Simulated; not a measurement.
# HfS2 (P-3m1): modes against biaxial strain in the (0001) plane, that of a and b, part 2 of 3

Wanted: the shifts of the zone-centre modes of HfS2 (P-3m1) with strain.

DFT PBE+D3(BJ), scalar-relativistic, plane waves, PAW; PAW set soft_1.

So far. Step 3 (Tight relaxation): The largest force component left is 0.064 meV/Å and the pressure is 0.000 GPa, within the tolerances set. The cell now holds 21.65 Å³/atom.

### Step 4. Zone-centre response at rest

The modes at rest are the reference of the series, and the response to a field gives the dielectric tensor and the Born charges.

input.yaml reads:

```yaml
crystal:
  lattice:
    - [3.6056768434, 0.0, 0.0]
    - [-1.8028384217, 3.1226077443, 0.0]
    - [0.0, 0.0, 5.7681146342]
  atoms:
    - { symbol: S, position: [0.6666666667, 0.3333333333, 0.747481066] }
    - { symbol: S, position: [0.3333333333, 0.6666666667, 0.252518934] }
    - { symbol: Hf, position: [0.0, 0.0, 0.0] }
kpoints:
  mp_grid: { grid: [12, 12, 8] }
hamiltonian:
  xc: pbe
  dispersion: d3bj
  pseudopotentials: { kind: paw, paw: { folder: soft_1 } }
scf:
  occupations: { method: fixed }
output:
  eigenvalues: true
phonons:
  method: dfpt
  dielectric: true
  rigid_motions: translations
```

The run is started by

```sh
> dft run input.yaml --threads 4 --pin off --max-ram 10240MiB --backend cpu --events-out ev --progress --plain --runs-dir out
```

Numbers of over 12 decimals in the logs are rounded to 6 here.

What it wrote:

```text
[...]
Crystal: 3 atoms, lattice volume = 64.944 Å³
Basis set: ecut = 420 eV, 1243 PW (Γ), exchange–correlation on 50×50×80 points (8 copies of the dense FFT grid, shifted against one another)
Bands: 23, of which v1, the nominal top of the filled ones, is band 19 counted from 1 (18 counted from 0)
Symmetry: 12 space group operations
k-points: 320 of 1152 (irreducible under 2 space group operations, time reversal used)
[...]
SCF iter   1: F=—  HF=-17533.583567 eV  |F-HF|=—  |Δ(HF+E_count)|=         —  Δρ=6.16e-2  dr2=7.32e0  ethr=3.10e-3  ⟨swp⟩=4.7  Hψ=28997  notcnv=0  defer=593
[...]
SCF iter  12: F=-17532.007286 eV  HF=-17532.007286 eV  |F-HF|=3.64e-12  |Δ(HF+E_count)|=  2.69e-10  Δρ=2.73e-7  dr2=6.43e-11  ethr=1.00e-12  ⟨swp⟩=10.4  Hψ=55363  notcnv=0
SCF 1 converged in 12 iterations: F = -17532.007286 eV  dr2 = 6.43e-11
[...]
DFPT response loops at Γ: preconditioner auto → Resta (q_TF=auto, 2.495 Å⁻¹)  ε∞=8.4 (no band partly filled); β = 1.00, the filter's whole step (`scf.mixing.beta` (0.50) is not read by the response loops at its default; to damp them type it under 1.00, their step now; it binds the ground state too); Broyden in place of MSR1
── the response to a field inside a basis, on 12×12×8 k-points: an SCF that follows is theirs, and a resumed run solves both again ──
Bands: 20, of which v1, the nominal top of the filled ones, is band 19 counted from 1 (18 counted from 0)
k-points: 312 of 1152 (irreducible under 4 space group operations)
[...]
Eigensolver: Dense (312 Hₖ)
SCF iter   1: F=—  HF=-17532.002802 eV  |F-HF|=—  |Δ(HF+E_count)|=         —  Δρ=1.03e-4  dr2=1.17e-6  ethr=1.00e-1
[...]
SCF iter   4: F=-17532.002802 eV  HF=-17532.002802 eV  |F-HF|=3.31e-8  |Δ(HF+E_count)|=   2.04e-7  Δρ=1.51e-5  dr2=5.09e-8  ethr=5.97e-10
SCF 1 converged in 4 iterations: F = -17532.002802 eV  dr2 = 5.09e-8
[...]
SCF converged after 12 iterations
Free energy (F): -17532.007286 eV
[...]
Internal energy: -17532.007286 eV  (E = F + TS)
E sigma→0 (E₀):  -17532.007286 eV
Fermi energy:    9.065481 eV
[...]
--- Band table (eV; the first three rows and the last of 320) ---
  k-point 0: bands = [... 15 lower, 6.1583, 8.8887, 8.8887, 9.0655, 10.9168, 10.9168, 11.4680, 14.2227]
  k-point 1: bands = [... 15 lower, 6.1661, 8.7636, 8.8616, 8.8616, 10.9087, 10.9087, 11.5583, 14.2954]
  k-point 2: bands = [... 15 lower, 6.1854, 8.0829, 8.7975, 8.7975, 10.8887, 10.8887, 11.6883, 14.4801]
  k-point 319: bands = [... 15 lower, 6.2033, 6.5271, 7.0510, 7.5497, 11.4601, 11.6504, 13.0802, 14.3591]
--- Phonons (Γ-DFPT): 4 representative perturbations + reference, on 320 of 1152 k-points (Σ response iterations 15) ---
  k mesh reduced under 2 symmetry operations, with k and −k counted as one. Each operation leaves every solved perturbation unchanged. A smaller set is not considered because the run solves the response to a homogeneous field
  ASR residual: 1.052e-4 → 0.000e0 eV/Å²; symmetrization residual: 5.591e-5 eV/Å²
  pairwise dispersion correction: d3bj (s6 = 1.0, s8 = 0.7875, a1 = 0.4289, a2_bohr = 4.4407), with the weights of each atom's references fixed at the reference crystal's, and the forces and stress that the weights' published response gives there kept as a pressure on the atom's counted neighbours (hamiltonian.dispersion)
  ASR residual per site (eV/Å²): 5.17e-5 5.17e-5 1.05e-4
  Γ frequencies (cm⁻¹): 0.00 0.00 0.00 151.20 151.20 257.18 257.18 304.47 331.02
  ε∞ (high-frequency dielectric tensor):
       10.666651     0.000000     0.000000
        0.000000    10.666651     0.000000
        0.000000     0.000000     5.798400
  ε⁰ (static dielectric tensor: ions relaxed, cell fixed):
       42.174069     0.000000     0.000000
        0.000000    42.174069     0.000000
        0.000000     0.000000     6.487408
  ε⁰ − ε∞ (ionic part):
       31.507418     0.000000     0.000000
        0.000000    31.507418     0.000000
        0.000000     0.000000     0.689008
  softest optical mode at Γ: 151.20 cm⁻¹; the repairs (sum rule, projections) moved no ω² at Γ by more than (2.17 cm⁻¹)²
  Born effective charges Z* (e; rows j = field, columns β = displacement):
    site 0:
        -3.34829    0.00000   -0.00000
         0.00000   -3.34829   -0.00000
        -0.00000   -0.00000   -0.99710
    site 1:
        -3.34829    0.00000   -0.00000
         0.00000   -3.34829   -0.00000
        -0.00000   -0.00000   -0.99710
    site 2:
         6.69657    0.00000    0.00000
        -0.00000    6.69657    0.00000
         0.00000    0.00000    1.99420
  Z* charge neutrality: 3.234e-3 e pre-enforcement
  solved inside a basis spanned on kpoints, on 12×12×8 k-points, its susceptibility summed on 16×16×8: ε∞ is read to err by 4.1e-2, Z* by 4.8e-2 e (field_mesh: kpoints solves on kpoints); Z* is corrected for what the basis lacks
  optical modes at Γ without the LO–TO term, one row a degenerate level:
      ω (cm⁻¹)  modes    IR ((D/Å)²/amu)
        151.20      2            43.8633
        257.18      2             0.0000
        304.47      1             1.9449
        331.02      1             0.0000
  optical modes at Γ + LO–TO along q̂ = [1.0000, 0.0000, 0.0000]:
      ω (cm⁻¹)  modes    IR ((D/Å)²/amu)
        151.20      1            21.9316
        257.18      2             0.0000
        300.64      1            21.9316
        304.47      1             1.9449
        331.02      1             0.0000
  optical modes at Γ + LO–TO along q̂ = [0.0000, 1.0000, 0.0000]:
      ω (cm⁻¹)  modes    IR ((D/Å)²/amu)
        151.20      1            21.9316
        257.18      2             0.0000
        300.64      1            21.9316
        304.47      1             1.9449
        331.02      1             0.0000
  optical modes at Γ + LO–TO along q̂ = [0.0000, 0.0000, 1.0000]:
      ω (cm⁻¹)  modes    IR ((D/Å)²/amu)
        151.20      2            43.8633
        257.18      2             0.0000
        322.06      1             1.9449
        331.02      1             0.0000
```

Run time: 2.1 min. Hardware: 4 threads of Arm Neoverse V2, shared host; peak memory 2 GiB; 8.2 min of CPU time.

The column dr2 measures how far the density is from self-consistency, as an energy; F and HF (Harris–Foulkes) agree once it is small.

This step gave:

| Property | Result |
| --- | --- |
| sum-rule residual before enforcement | 1.05e-4 eV/Å² |
| miss of the charge sum rule | 0.003234 e |
| estimated error of the dielectric tensor | 0.04096 |
| estimated error of the Born charges | 0.04792 e |
| point group | -3m |
| highest optical mode at the zone centre (no LO-TO term) | 331.0 cm⁻¹ |
| lowest optical zone-centre mode | 151.2 cm⁻¹ |
| mean high-frequency dielectric constant | 9.044 |
| largest Born charge (third of the trace) | 5.129 e |
| mean static dielectric constant | 30.28 |
| top of the zone-centre spectrum with the field | 331.0 cm⁻¹ |

Without the LO-TO term. Patterns of degenerate modes are one choice out of their space. Modes at Γ, with each element's share of the kinetic energy:

```tsv
mode	frequency (cm⁻¹)	symmetry	S %	Hf %
1	0.0	acoustic	26	74
2	0.0	acoustic	26	74
3	0.0	acoustic	26	74
4	151.2	Eu	74	26
5	151.2	Eu	74	26
6	257.2	Eg	100	0
7	257.2	Eg	100	0
8	304.5	A2u	74	26
9	331.0	A1g	100	0
```

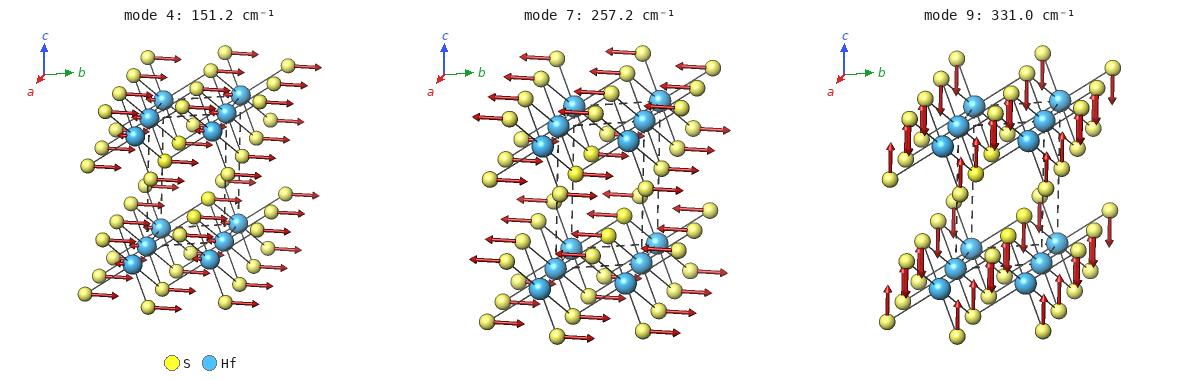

Displacement patterns of modes 4, 7 and 9 at Γ; arrows are exaggerated. 2×1×1 cells are drawn. Some periodic images of atoms are drawn too.

Optical modes at the zone centre, without and with the macroscopic field of the longitudinal modes; each column is sorted by frequency, so a row need not hold one and the same mode. Modes with and without the field, by row:

```tsv
rank among optical modes	no field (cm⁻¹)	q along (1, 0, 0) (cm⁻¹)	q along (0, 0, 1) (cm⁻¹)
1	151.2	151.2	151.2
2	151.2	257.2	151.2
3	257.2	257.2	257.2
4	257.2	300.6	257.2
5	304.5	304.5	322.1
6	331	331	331
```

Born charge (rows field, columns displacement) (e), principal values of the symmetric part by kind of site:

```tsv
atom	atoms with these values	low	middle	high	mean
S1	2	-3.35	-3.35	-1.00	-2.56
Hf3	1	1.99	6.70	6.70	5.13
```

In full for Hf3:

```
6.70 0.00 0.00
0.00 6.70 0.00
0.00 0.00 1.99
```

High-frequency dielectric tensor:

```
10.67  0.00  0.00
 0.00 10.67  0.00
 0.00  0.00  5.80
```

Static dielectric tensor (ions relaxed, fixed cell):

```
42.17  0.00  0.00
 0.00 42.17  0.00
 0.00  0.00  6.49
```

Transverse modes. Infrared lines, with heights relative to the strongest:

```tsv
position (cm⁻¹)	label	relative intensity
151	Eu	100
257	Eg	0.0
304	A2u	4.4
331	A1g	0.0
```

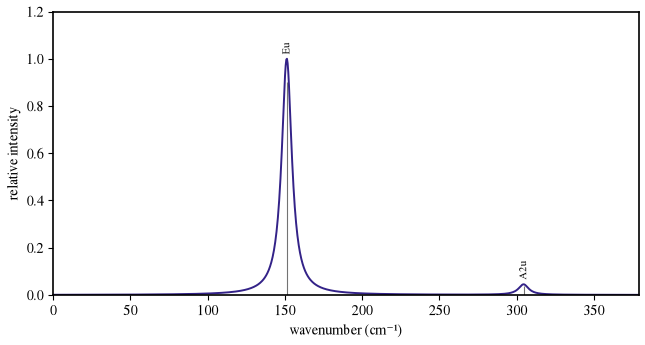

The infrared spectrum, broadened with Lorentzians of width 8 cm⁻¹; bars mark the lines.

Before it was imposed, the acoustic sum rule was missed by 1.1e-4 eV/Å² and the charge sum rule by 0.0032 e. Small misses are needed for a sound result but don't prove that mesh and cutoff are converged. The lowest optical mode is real, 151 cm⁻¹.

### Step 5. A member of the series: biaxial strain of +4 % in the (0001) plane, that of a and b

The cell takes a biaxial strain of +4 % in the (0001) plane, that of a and b. The strained lengths are held, while the rest of the cell and the atoms relax.

input.yaml, the sections that differ from step 4:

```yaml
crystal:
  lattice:
    - [3.7499039172, 0.0, 0.0]
    - [-1.8749519586, 3.2475120541, 0.0]
    - [0.0, 0.0, 5.6970010285]
  atoms:
    - { symbol: S, position: [0.6666666667, 0.3333333333, 0.7531194441] }
    - { symbol: S, position: [0.3333333333, 0.6666666667, 0.2468805559] }
    - { symbol: Hf, position: [0.0, 0.0, 0.0] }
scf:
  occupations: { method: gaussian, width: 0.02 }
output:
  forces: true
  stress: true
  eigenvalues: true
relax:
  adjacent_minimum: "off"
  f_tol: 0.001
  max_steps: 60
  cell: { stress_tol: 0.01, fix: [a, b, gamma] }
# kpoints, hamiltonian: as in step 4
# phonons: removed
```

What it wrote:

```text
[...]
Crystal: 3 atoms, lattice volume = 69.377 Å³
Basis set: ecut = 420 eV, 1387 PW (Γ), exchange–correlation on 54×54×80 points (8 copies of the dense FFT grid, shifted against one another)
Bands: 23, of which v1, the nominal top of the filled ones, is band 19 counted from 1 (18 counted from 0)
Symmetry: 12 space group operations
[...]
k-points: 131 of 1152
[...]
k-point 130: bands = [... 15 lower, 4.4400, 5.9528, 6.5226, 6.5226, 10.6096, 11.3925, 11.3925, 14.0921]
--- Relaxed structure (4 steps of the walk, 3 accepted, 1 SCFs on fresh bases) ---
[...]
cell:  # Å, volume = 69.0506 Å³
    - [3.749904, 0, 0.0]
    - [-1.874952, 3.247512, 0]
    - [0.0, 0, 5.670173]
  atoms:
    - { symbol: S, position: [0.666667, 0.333333, 0.755005] }
    - { symbol: S, position: [0.333333, 0.666667, 0.244995] }
    - { symbol: Hf, position: [0, 0, 0.0] }
[key lines of the parts left out:]
SCF converged after 9 iterations
Free energy (F): -17531.907586 eV
Fermi energy:    8.895213 eV
P = ⅓ Tr σ = -3.8449 GPa (-38.449 kbar)
```

Elapsed: 14 s, on 4 threads; peak memory 0.49 GiB; 53 s of CPU time.

The steps of the relaxation:

```tsv
step	energy less that of the first step (eV)	largest force component (eV/Å)	pressure (GPa)	volume (Å³)
1	0.0000	0.1820	-4.72	69.38
2	0.0036	0.2727	-2.67	69.35
3	-0.0032	0.0008	-3.86	69.09
4	-0.0032	0.0001	-3.85	69.05
5*	-0.0032	0.0002	-3.84	69.05
```

Relaxation steps marked * repeat the geometry before them on a plane-wave basis chosen anew for their cell, so energy and pressure can jump there. Relaxation step 2 was tried and not accepted.

Forces are held to the 12 operations that the run works with; a distortion that breaks them can't arise in this run.

```tsv
conventional cell, symmetrised	before	after	change
a (Å)	3.750	3.750	+0.0 %
b (Å)	3.750	3.750	+0.0 %
c (Å)	5.697	5.670	-0.5 %
volume (Å³/atom)	23.13	23.02	-0.5 %
```

The atoms that moved most (Å, as changes of fractional coordinates times the final cell):

```tsv
atom	dx	dy	dz	length
S1	0.000	0.000	0.011	0.011
S2	0.000	0.000	-0.011	0.011
```

Final coordinates:

```xyz
3
Lattice="3.7499 0.0000 0.0000 -1.8750 3.2475 0.0000 0.0000 0.0000 5.6702" Properties=species:S:1:pos:R:3 pbc="T T T"
S     1.8750    1.0825    4.2810
S     0.0000    2.1650    1.3892
Hf    0.0000    0.0000    0.0000
```

Numbers from this step:

```yaml
pressure: -3.845 GPa
gap_on_the_k_mesh: 1.058 eV
volume_per_atom: 23.02 Å³
```

The largest force component left is 0.16 meV/Å.

### Step 6. Zone-centre modes of the member: biaxial strain of +4 % in the (0001) plane, that of a and b

The zone-centre modes follow for biaxial strain of +4 % in the (0001) plane, that of a and b, with the response to a field.

input.yaml, the sections that differ from step 5:

```yaml
crystal:
  lattice:
    - [3.7499039172, 0.0, 0.0]
    - [-1.8749519586, 3.2475120541, 0.0]
    - [0.0, 0.0, 5.6701727292]
  atoms:
    - { symbol: S, position: [0.6666666667, 0.3333333333, 0.7550054658] }
    - { symbol: S, position: [0.3333333333, 0.6666666667, 0.2449945342] }
    - { symbol: Hf, position: [0.0, 0.0, 0.0] }
scf:
  occupations: { method: fixed }
output:
  eigenvalues: true
phonons:
  method: dfpt
  dielectric: true
  rigid_motions: translations
# kpoints, hamiltonian: as in step 5
# relax: removed
```

What it wrote:

```text
[...]
Crystal: 3 atoms, lattice volume = 69.051 Å³
Basis set: ecut = 420 eV, 1375 PW (Γ), exchange–correlation on 54×54×80 points (8 copies of the dense FFT grid, shifted against one another)
Bands: 23, of which v1, the nominal top of the filled ones, is band 19 counted from 1 (18 counted from 0)
Symmetry: 12 space group operations
k-points: 320 of 1152 (irreducible under 2 space group operations, time reversal used)
[...]
SCF iter   1: F=—  HF=-17533.005095 eV  |F-HF|=—  |Δ(HF+E_count)|=         —  Δρ=5.39e-2  dr2=4.75e0  ethr=3.10e-3  ⟨swp⟩=4.8  Hψ=28909  notcnv=0  defer=546
[...]
SCF iter  12: F=-17531.907586 eV  HF=-17531.907586 eV  |F-HF|=5.82e-11  |Δ(HF+E_count)|=  5.82e-11  Δρ=2.72e-7  dr2=6.10e-11  ethr=1.00e-12  ⟨swp⟩=10.1  Hψ=54686  notcnv=0
SCF 1 converged in 12 iterations: F = -17531.907586 eV  dr2 = 6.10e-11
[...]
Bands: 20, of which v1, the nominal top of the filled ones, is band 19 counted from 1 (18 counted from 0)
k-points: 312 of 1152 (irreducible under 4 space group operations)
[...]
Eigensolver: Dense (312 Hₖ)
SCF iter   1: F=—  HF=-17531.903062 eV  |F-HF|=—  |Δ(HF+E_count)|=         —  Δρ=1.06e-4  dr2=1.12e-6  ethr=1.00e-1
[...]
SCF iter   4: F=-17531.903062 eV  HF=-17531.903062 eV  |F-HF|=3.69e-8  |Δ(HF+E_count)|=   2.54e-7  Δρ=1.42e-5  dr2=4.35e-8  ethr=6.11e-10
SCF 1 converged in 4 iterations: F = -17531.903062 eV  dr2 = 4.35e-8
[...]
SCF converged after 12 iterations
Free energy (F): -17531.907586 eV
[...]
Internal energy: -17531.907586 eV  (E = F + TS)
E sigma→0 (E₀):  -17531.907586 eV
Fermi energy:    8.366493 eV
[...]
--- Band table (eV; the first three rows and the last of 320) ---
  k-point 0: bands = [... 15 lower, 5.1370, 7.8759, 7.8759, 8.3665, 9.9679, 9.9679, 10.7984, 13.4165]
  k-point 1: bands = [... 15 lower, 5.1448, 7.8503, 7.8503, 8.1047, 9.9590, 9.9590, 10.8187, 13.4878]
  k-point 2: bands = [... 15 lower, 5.1639, 7.4896, 7.7890, 7.7890, 9.9369, 9.9369, 10.8415, 13.6703]
  k-point 319: bands = [... 15 lower, 5.3386, 5.8498, 6.4244, 6.9923, 10.5559, 10.9375, 11.6800, 13.4279]
[...]
ASR residual: 7.861e-5 → 0.000e0 eV/Å²; symmetrization residual: 7.624e-5 eV/Å²
[...]
ASR residual per site (eV/Å²): 3.21e-6 3.21e-6 7.86e-5
  Γ frequencies (cm⁻¹): 0.00 0.00 0.00 138.02 138.02 254.55 254.55 275.12 309.02
  ε∞ (high-frequency dielectric tensor):
        9.771174    -0.000000     0.000000
        0.000000     9.771174     0.000000
        0.000000     0.000000     5.062010
  ε⁰ (static dielectric tensor: ions relaxed, cell fixed):
       46.049037    -0.000000     0.000000
       -0.000000    46.049037     0.000000
        0.000000     0.000000     5.783947
  ε⁰ − ε∞ (ionic part):
       36.277863    -0.000000     0.000000
       -0.000000    36.277863     0.000000
        0.000000     0.000000     0.721937
[...]
Born effective charges Z* (e; rows j = field, columns β = displacement):
    site 0:
        -3.38190    0.00000   -0.00000
        -0.00000   -3.38190   -0.00000
        -0.00000   -0.00000   -0.95096
    site 1:
        -3.38190    0.00000   -0.00000
         0.00000   -3.38190   -0.00000
        -0.00000   -0.00000   -0.95096
    site 2:
         6.76379   -0.00000    0.00000
         0.00000    6.76379    0.00000
         0.00000    0.00000    1.90192
  Z* charge neutrality: 1.828e-3 e pre-enforcement
[...]
optical modes at Γ without the LO–TO term, one row a degenerate level:
      ω (cm⁻¹)  modes    IR ((D/Å)²/amu)
        138.02      2            44.7483
        254.55      2             0.0000
        275.12      1             1.7691
        309.02      1             0.0000
  optical modes at Γ + LO–TO along q̂ = [1.0000, 0.0000, 0.0000]:
      ω (cm⁻¹)  modes    IR ((D/Å)²/amu)
        138.02      1            22.3742
        254.55      2             0.0000
        275.12      1             1.7691
        299.63      1            22.3742
        309.02      1             0.0000
  optical modes at Γ + LO–TO along q̂ = [0.0000, 1.0000, 0.0000]:
      ω (cm⁻¹)  modes    IR ((D/Å)²/amu)
        138.02      1            22.3742
        254.55      2             0.0000
        275.12      1             1.7691
        299.63      1            22.3742
        309.02      1             0.0000
  optical modes at Γ + LO–TO along q̂ = [0.0000, 0.0000, 1.0000]:
      ω (cm⁻¹)  modes    IR ((D/Å)²/amu)
        138.02      2            44.7483
        254.55      2             0.0000
        294.08      1             1.7691
        309.02      1             0.0000
```

Run time: 2.2 min. Hardware: 4 threads; peak memory 2.1 GiB.

Numbers from this step:

* sum-rule residual before enforcement: 7.86e-5 eV/Å²
* miss of the charge sum rule: 0.001828 e
* estimated error of the dielectric tensor: 0.02796
* estimated error of the Born charges: 0.02850 e
* highest optical mode at the zone centre (no LO-TO term): 309.0 cm⁻¹
* lowest optical zone-centre mode: 138.0 cm⁻¹
* mean high-frequency dielectric constant: 8.201
* largest Born charge (third of the trace): 5.143 e
* mean static dielectric constant: 32.63
* top of the zone-centre spectrum with the field: 309.0 cm⁻¹

Without the LO-TO term. Patterns of degenerate modes are one choice out of their space. Modes at Γ, with each element's share of the kinetic energy:

```tsv
mode	frequency (cm⁻¹)	symmetry	S %	Hf %
1	0.0	acoustic	26	74
2	0.0	acoustic	26	74
3	0.0	acoustic	26	74
4	138.0	Eu	74	26
5	138.0	Eu	74	26
6	254.6	Eg	100	0
7	254.6	Eg	100	0
8	275.1	A2u	74	26
9	309.0	A1g	100	0
```

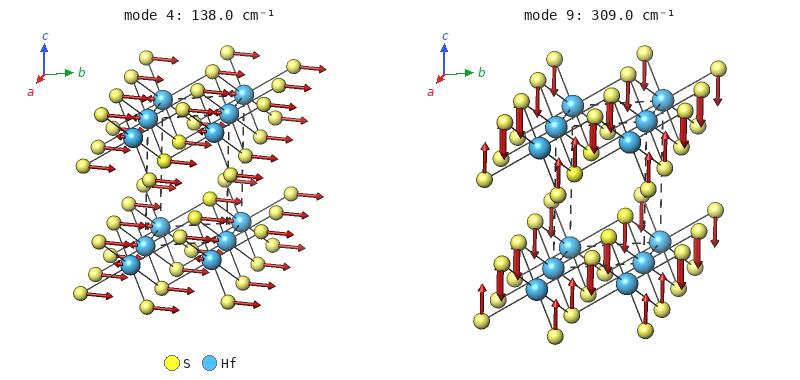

Displacement patterns of modes 4 and 9 at Γ; arrows are exaggerated. 2×1×1 cells are drawn. Some periodic images of atoms are drawn too.

Transverse modes. Lines of the infrared spectrum (strongest = 100):

```tsv
position (cm⁻¹)	label	relative intensity
138	Eu	100
255	Eg	0.0
275	A2u	4.0
309	A1g	0.0
```

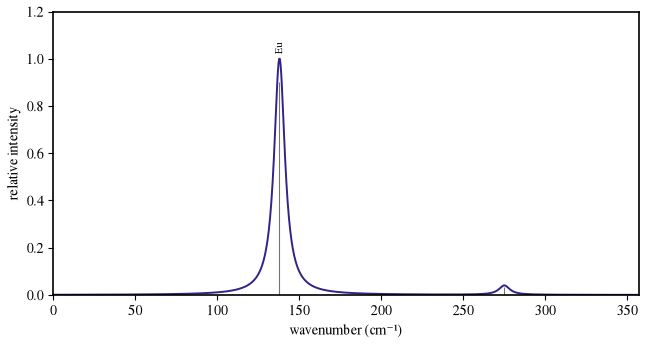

The infrared spectrum, broadened with Lorentzians of width 8 cm⁻¹; bars mark the lines.

Without the LO-TO term the lowest optical mode is real, 138 cm⁻¹, and the highest lies at 309.0 cm⁻¹.

For the highest optical mode at the zone centre (no LO-TO term), step 4 gave 331 cm⁻¹; this run, with strain 4 %, gives 309 cm⁻¹ (-7 %).

[end of part 2 of 3]

[Logs are printed without paths, hosts, clocks, repeated set-up lines and the standing remarks that a program may print on its own settings, such as how far it seeks lower states.]

[Hosts, paths, dates, database ids (printed as entryN), source tags and the programs' standing remarks are cut or masked in the printed files.]
